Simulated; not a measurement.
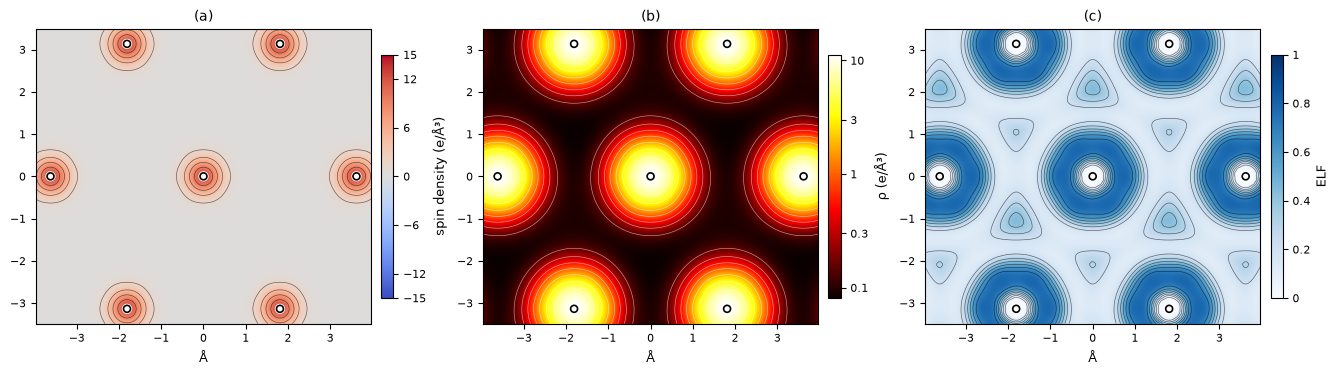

Sm. (a) spin density (up minus down); (b) valence electron density; (c) electron localisation function on the (001) plane of the conventional cell. Circles mark the nuclei in the plane (Sm).

Space group R-3m; the SCF solution may not be the lowest one; no Hubbard U on the f states and no spin–orbit coupling; spin-polarised.

The calculation used an electronic-structure code, Kohn-Sham DFT of a periodic cell, PBEsol, built-in PAW.

The density is the valence pseudo-density of a PAW calculation; it isn't the true density close to the nuclei.

```
CELL_PARAMETERS angstrom
3.62087 0.00000 0.00000
-1.81043 3.13577 0.00000
0.00000 0.00000 26.24919
ATOMIC_POSITIONS crystal
Sm 0.00000 0.00000 0.22222
Sm 0.66667 0.33333 0.55555
Sm 0.33333 0.66667 0.88889
Sm 0.66667 0.33333 0.11111
Sm 0.33333 0.66667 0.44445
Sm 0.00000 0.00000 0.77778
Sm 0.00000 0.00000 0.00000
Sm 0.66667 0.33333 0.33333
Sm 0.33333 0.66667 0.66667
```

Describe what can be read from this map.

Answer. Atoms in the plane: Sm.
Between the atoms the lowest density in this plane is 0.08 e/Å³.
The features right at Sm lie inside the PAW spheres, where the map follows smoothed inner orbitals and isn't to be read closely.
The spin density sits on Sm: +6.1 μB (×9) in one cell of 9 atoms: parallel moments (a ferromagnetic arrangement) in this solution. The cell of the calculation (3 atoms) carries 19.4 μB of net spin moment.

Time and hardware: the PBEsol single point behind this (3 atoms in its input) took 56 s of wall time on 2 threads of AMD EPYC 7R43 (Zen 3), with a peak memory of 0.81 GiB. The command was `dft run input.yaml --threads 2 --pin off --max-ram 5632MiB --backend cpu --events-out ev --progress --plain --runs-dir out`. The host was shared, so the time is rough. The program was a development build.
